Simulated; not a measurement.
# Bands by layer and vacuum level of bilayer GaS, part 4 of 4

Wanted: the bands by layer, the work function or ionisation potential, and valence spectra of bilayer GaS.

DFT, PBE, plane-wave PAW, default files, scalar-relativistic.

So far, gap on the k-mesh (eV): step 2 (the crystal that the slab is cut from) 1.58.

### 6. Other settings

This step: DFT, PBE, plane-wave PAW, default files, scalar-relativistic; changed: scf.occupations.method = "methfessel_paxton", scf.occupations.width = 0.1, magnetization = {"spin_polarized": true}.

Some settings are changed to see whether the read-outs move.

input.yaml

```yaml
crystal:
  lattice:
    - [3.5911839776, 0.0, 0.0]
    - [-1.7955919888, 3.1100565543, 0.0]
    - [0.0, 0.0, 27.4]
  atoms:
    - { symbol: S, position: [0.3333333333, 0.6666666667, 0.7251300574], spin: 0.2 }
    - { symbol: Ga, position: [0.6666666667, 0.3333333333, 0.6852340725], spin: 0.2 }
    - { symbol: Ga, position: [0.6666666667, 0.3333333333, 0.595892485], spin: 0.2 }
    - { symbol: S, position: [0.3333333333, 0.6666666667, 0.5561323158], spin: 0.2 }
    - { symbol: S, position: [0.6666666667, 0.3333333333, 0.4438676842], spin: 0.2 }
    - { symbol: Ga, position: [0.3333333333, 0.6666666667, 0.404107515], spin: 0.2 }
    - { symbol: Ga, position: [0.3333333333, 0.6666666667, 0.3147659275], spin: 0.2 }
    - { symbol: S, position: [0.6666666667, 0.3333333333, 0.2748699426], spin: 0.2 }
kpoints:
  mp_grid: { grid: [12, 12, 1] }
scf:
  occupations: { method: methfessel_paxton, width: 0.1 }
  n_extra_bands: 11
hamiltonian:
  xc: pbe
  pseudopotentials: { kind: paw }
output:
  forces: true
  write_potential: true
  volumetric_format: []
  dos:
    projected: true
    de: 0.05
    e_range: [-30, 12]
    method: { smearing: { sigma: 0.12, scheme: gaussian } }
magnetization:
  spin_polarized: true
```

Started as:

```bash
> dft run input.yaml --threads 4 --pin off --max-ram 8192MiB --backend cpu --events-out ev --progress --plain --runs-dir out
```

Numbers of over 12 decimals in the logs are rounded to 6 here.

Output:

```text
[...]
Crystal: 8 atoms, lattice volume = 306.025 Å³
Basis set: ecut = 420 eV, 5863 PW (Γ), exchange–correlation on 50×50×384 points (8 copies of the dense FFT grid, shifted against one another)
Bands: 49, of which v1, the nominal top of the filled ones, is band 38 counted from 1 (37 counted from 0)
Symmetry: 12 space group operations
[...]
k-points: 19 of 144
[...]
Starting moments: Σ|m| = 1.6 μB on 8 of 8 sites
[...]
SCF iter   1: F=—  HF=-18746.416392 eV  |F-HF|=—  |Δ(HF+E_count)|=         —  Δρ=2.11e-2 (↑1.74e-2 ↓2.11e-2)  dr2=3.75e0  dr2_m=3.54e-1  M=0.000 μB ∫|m|=0.108 μB  β_m=0.30  ethr=3.10e-3  ⟨swp⟩=8.0  Hψ=7931  notcnv=0
[...]
spin=Collinear: Resta preconditioning applied to the charge; magnetization (m = ρ↑ − ρ↓) channel mixes plain (no charge-response kernel on spin).
SCF iter   2: F=—  HF=-18745.727916 eV  |F-HF|=—  |Δ(HF+E_count)|=   6.88e-1  S|Δr|=    0.00e0  Δρ=1.49e-2 (↑1.12e-2 ↓1.49e-2)  dr2=1.23e0  dr2_m=1.76e-1  M=0.000 μB ∫|m|=0.083 μB  β_m=0.30  ethr=3.10e-3  ⟨swp⟩=2.8  Hψ=2903  notcnv=0  defer=242
[...]
SCF iter   7: F=—  HF=-18745.518645 eV  |F-HF|=—  |Δ(HF+E_count)|=   1.23e-3  S|Δr|=    0.00e0  Δρ=1.42e-3 (↑1.42e-3 ↓1.37e-3)  dr2=7.41e-5  dr2_m=5.46e-3  M=0.000 μB ∫|m|=0.024 μB  β_m=0.30  ethr=5.98e-7  ⟨swp⟩=2.4  Hψ=3040  notcnv=0  defer=250
[...]
spin-set hold released at iteration 7 (site moments contracting): the magnetisation degrees of freedom join the quasi-Newton model from the next iteration; the mixer history was flushed
SCF iter   8: F=—  HF=-18745.519268 eV  |F-HF|=—  |Δ(HF+E_count)|=   6.23e-4  S|Δr|=    0.00e0  Δρ=1.00e-3 (↑1.00e-3 ↓9.77e-4)  dr2=3.79e-5  dr2_m=2.74e-3  M=0.000 μB ∫|m|=0.019 μB  β_m=0.65  ethr=9.75e-8  ⟨swp⟩=2.1  Hψ=2662  notcnv=0  defer=250
[...]
SCF iter  15: F=-18745.519854 eV  HF=-18745.519854 eV  |F-HF|=1.46e-11  |Δ(HF+E_count)|=   1.22e-9  S|Δr|=    0.00e0  Δρ=5.26e-8 (↑4.36e-8 ↓5.26e-8)  dr2=3.15e-11  dr2_m=2.48e-12  M=0.000 μB ∫|m|=0.000 μB  ethr=1.08e-12  ⟨swp⟩=7.2  Hψ=9512  notcnv=0
SCF 1 converged in 15 iterations: F = -18745.519854 eV  dr2 = 3.15e-11
[...]
WARN: the starting moments were not kept: the SCF closed with an absolute magnetisation of 2.2e-6 μB, where they sum to 1.6 μB in size (8 sites). That is at most 0.1 of that sum. Measured as dr2_m measures the in/out step, that magnetisation stands 2.2e-13 eV from none, at or under the dr2_threshold of 1.0e-7 eV: it is no larger than a step whose dr2_m would equal this threshold. The system may hold no moment; this S [...]
[...]
this state was not tested for a lower state beside it, because cold or Methfessel-Paxton smearing, or corrected tetrahedra, fill the levels in a way that the test cannot read (fill_not_monotonic; see scf.lower_state_search)
SCF converged after 15 iterations
Magnetization: 0.0000 μB (38.0000 up, 38.0000 down)
Absolute magnetization: 0.0000 μB (∫|ρ↑−ρ↓|, with the PAW one-centre terms)
[...]
Per-site moments (μB) at R_I (Å): [(-1.2791858125790587e-7, 0.966857), (-1.521762459015908e-8, 0.966857), (-1.9471268940670625e-8, 0.966142), (-1.2535888555006276e-7, 0.966142), (-1.253588856200811e-7, 0.966142), (-1.9471269125934876e-8, 0.966142), (-1.521762458255663e-8, 0.966857), (-1.2791858116130965e-7, 0.966857)]
Free energy (F): -18745.519854 eV
[...]
Internal energy: -18745.519854 eV  (E = F + TS)
E sigma→0 (E₀):  -18745.519854 eV
Fermi energy:    1.797738 eV
Step filling:    the computed levels leave a gap of 2.0704 eV = 20.7 smearing widths at the electron count; against every level under it full and every level over it empty, smearing changes F+E_penalty+E_count by +4.77e-47 meV and its σ→0 estimate by -2.52e-45 meV
[...]
--- Forces (eV/Å), atoms counted from 1 ---
  atom   1  S      0.00000000     0.00000000     0.07557934
  atom   2  Ga     0.00000000     0.00000000     0.07970292
  atom   3  Ga     0.00000000     0.00000000    -0.01693356
  atom   4  S      0.00000000    -0.00000000     0.03284844
  atom   5  S     -0.00000000     0.00000000    -0.03284844
  atom   6  Ga     0.00000000     0.00000000     0.01693356
  atom   7  Ga    -0.00000000     0.00000000    -0.07970292
  atom   8  S      0.00000000     0.00000000    -0.07557934
  max |Σ_I F_I| component: 2.78e-17 eV/Å
--- Band table (eV; the first three rows and the last of 38) ---
  k-point 0 ↑: bands = [... 34 lower, -0.2720, -0.2720, 0.0129, 0.7325, 2.9297, 3.3088, 4.0364, 4.1526, ... 7 higher]
  k-point 1 ↑: bands = [... 34 lower, -0.4107, -0.3682, 0.1616, 0.7609, 3.3492, 3.6478, 4.4167, 4.5296, ... 7 higher]
  k-point 2 ↑: bands = [... 34 lower, -0.6682, -0.6135, 0.2580, 0.7027, 3.9374, 4.0595, 4.2786, 4.4316, ... 7 higher]
  k-point 18 ↓: bands = [... 34 lower, -1.2243, -1.2243, -0.8289, -0.8289, 3.0195, 3.2928, 4.3171, 4.3171, ... 7 higher]
```

The job ended after 9.7 s (4 threads of INTEL XEON PLATINUM 8581C at 2.10GHz (Emerald Rapids), shared host; peak memory 1.1 GiB).

This step gave:

* Fermi energy: 1.798 eV

The DOS has structure finer than the step of the table below, so its rows give means over 2 eV, whole bins alone (the curve runs from -16.6 to 5.61 eV). Peaks (eV: height): total -14.4: 84.2; S 3p -6.1: 2.66, -3.8: 4.35, -2.0: 7.73, -0.5: 2.55; Ga 4p -3.8: 1.98, 2.7: 2.45, 4.7: 4.13, 5.4: 6.09; S 3s -14.7: 2.61, -11.9: 5.40, -6.2: 0.803; Ga 4s -6.9: 2.52, -6.2: 2.80, -4.1: 0.449, 3.4: 2.91.

DOS against E, zero at the valence-band maximum; means over each step; values in states/eV/cell:

```csv
E (eV),total,S 3p,Ga 4p,S 3s,Ga 4s,Ga 3d
-14,20.7,0.0839,0.196,0.748,0.164,19.5
-12,3.33,0.0410,0.588,2.07,0.201,0.427
-10,0,0,0,0,0,0
-8,0.221,0.0845,0.0119,0.00368,0.118,9.0e-4
-6,3.04,1.17,0.401,0.225,1.20,0.0144
-4,3.32,2.04,0.819,0.139,0.273,0.0181
-2,6.29,4.72,1.21,0.0941,0.179,0.0406
0,1.13,0.746,0.250,0.0100,0.0928,0.00494
2,1.82,0.539,0.694,0.119,0.313,0.00656
4,4.28,0.978,1.61,0.233,0.897,0.00604
```

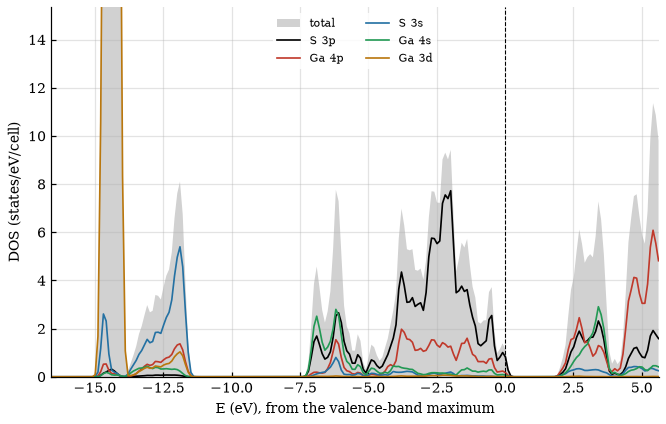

DOS, plotted against E. The peaks of deep states run off the scale.

Simulated valence spectra by photon energy, shown to 13 eV, since a deeper line would dwarf them at some energies; the 100 % can be that line's tail at the edge; this run's widths, added to any smearing of the DOS itself: Gaussian 0.35 eV, Lorentzian 0.2 eV plus 0.05 an eV of depth. Table of intensity by binding energy, zero at the valence-band maximum; values in % of the maximum within 13 eV:

```csv
binding energy (eV),21.2 eV,60 eV,400 eV,1486.7 eV,9251.7 eV
0,13.4,11.1,4.53,5.91,5.44
2,94.1,74.0,26.3,32.4,19.7
4,39.9,34.1,13.7,21.6,26.0
6,25.5,32.6,14.2,31.5,68.7
8,2.08,6.65,5.54,6.48,7.83
10,0.533,10.9,10.7,10.7,7.55
12,-,80.0,58.5,84.2,98.7
```

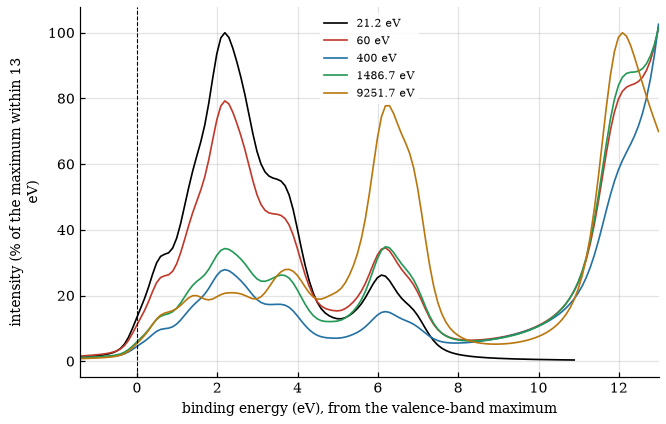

Intensity against binding energy.

Maxima picked by a test of local sharpness, so broad peaks and shoulders can be missing; peaks within 0.45 eV of a curve's cut are left out. Valence peaks, by row:

```csv
photon energy (eV),binding energy (eV),height (% of the maximum within 13 eV),main shell,its share (%)
21.2,6.113,26.29,S 3p,87.26
21.2,2.163,100,S 3p,93.76
60,14.36,539.5,Ga 3d,97.47
60,6.163,34.6,S 3p,50.98
60,2.213,79.29,S 3p,92.45
400,14.36,669.9,Ga 3d,99.29
400,6.163,15.12,S 3p,36.35
400,2.213,27.88,S 3p,81.13
1487,14.36,503.8,Ga 3d,97.01
1487,6.213,34.95,Ga 4s,50.55
1487,3.613,26.26,S 3p,44.74
1487,2.213,34.33,S 3p,66.42
9252,14.41,75.13,Ga 3d,62.76
9252,12.11,100,S 3s,85.36
9252,6.213,78.13,Ga 4s,79.65
9252,3.763,28.03,Ga 4s,53.8
9252,2.313,20.86,Ga 4s,34.59
9252,1.463,20.05,Ga 4s,55.27
```

Spectra as before, but with a recipe of its own (widths, and in some runs the light), which changes peak heights and what is resolved: Gaussian 0.35 eV, Lorentzian 0.2 eV plus 0.05 times the binding energy, linear light, analyser at 0°, emission 0° from the normal, Fermi edge at 300 K; some photon energies differ too.

Side by side:

```csv
quantity,this run,base run,difference
"ionisation potential, upper face (eV)",5.9448,5.9447,1.0e-4
upper vacuum level less the lowest empty level (Kohn–Sham affinity) (eV),3.8744,3.8743,1.0e-4
gap on the k-mesh (eV),2.0704,2.0704,-8.3e-6
```

The ionisation potential, upper vacuum level less the lowest empty level (Kohn–Sham affinity) and gap on the k-mesh move by 0.00 eV at most against the base run, and the converged energy is the same to the last digits.

### 7. Summary of results

* ionisation potential: 5.94 eV
* electron affinity (Kohn–Sham): 3.87 eV

What this shows: The valence top of bilayer GaS lies 5.94 eV below the vacuum and the lowest empty level 3.87 eV. The gap on the path is indirect, from a point between K and Γ to M. The scalar-relativistic gap is 0.49 eV wider than in the crystal as given, the usual direction, since the bands that disperse along the stacking narrow in few sheets; relaxation of the sheet may add to it. At 21.2 eV the valence spectrum has its highest listed peaks within 10.5 eV at 0.6 eV (S 3p), 2.2 eV (S 3p), 3.6 eV (S 3p) and 6.1 eV (S 3p). At 1486.7 eV the valence spectrum has its highest listed peaks within 13 eV at 2.2 eV (S 3p), 3.7 eV (mixed, S 3p leading), 6.2 eV (mixed, Ga 4s leading) and 12.2 eV (mixed, S 3s leading), and the deeper Ga 3d line at 14.4 eV is higher still (without the spin–orbit splitting that a measurement shows). The shell named is the one with most of the intensity, cross sections included, not always the one with most states there. In the main run, from 1486.7 eV towards hard X-rays the S 3s share grows by 26 points, as its cross section falls more slowly with photon energy than those of the shells it gains on. Semilocal functionals put filled localised shells such as Ga 3d too near the top of the filled states. The affinity uses the Kohn–Sham gap, which is too small, so the true affinity is lower and the true ionisation potential usually higher.

[Logs are printed without paths, hosts, clocks, repeated set-up lines and the standing remarks that a program may print on its own settings, such as how far it seeks lower states.]

[Hosts, paths, dates, database ids (printed as entryN), source tags and the programs' standing remarks are cut or masked in the printed files.]

[Maps of the electrostatic potential energy from the program leave out the sawtooth potential of an applied field or a dipole correction, so their vacuum need not be flat; work functions include it.]
